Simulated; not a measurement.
# MgH₂: crystal structure

MgH₂ in the orthorhombic space group Pbcn; a = 4.476 Å, b = 5.394 Å and c = 4.895 Å. This is the relaxed structure, by PBEsol.

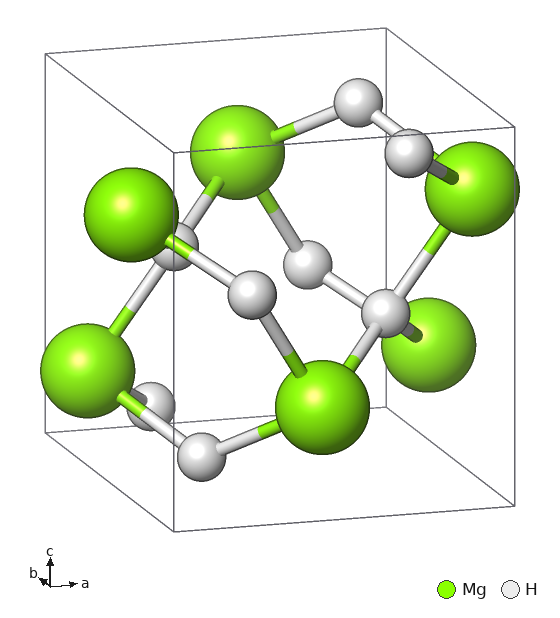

An atom on a face belongs half to this cell, one on an edge a quarter and one at a corner an eighth, since the neighbouring cells share it. That gives:

| element | place | drawn | share of each | atoms |
| --- | --- | --- | --- | --- |
| Mg | on a face | 4 | 1/2 | 2 |
| Mg | inside | 2 | 1 | 2 |
| H | inside | 8 | 1 | 8 |

So the cell holds 4 Mg and 8 H, which is four formula units of MgH₂.

Its volume is 118.17 Å³ and the atoms in it weigh 105.28 u, so the density is 105.28 × 1.6605 / 118.17 = 1.48 g/cm³.

The structure is taken as given: this run doesn't tell whether it is the form that the compound takes at room conditions.

Measured cost: 11 s on 2 threads of Arm Neoverse V2, shared host (cell relaxation, PBEsol, MgH2, 12 atoms, k-mesh 6×5×6, cutoff 420 eV).
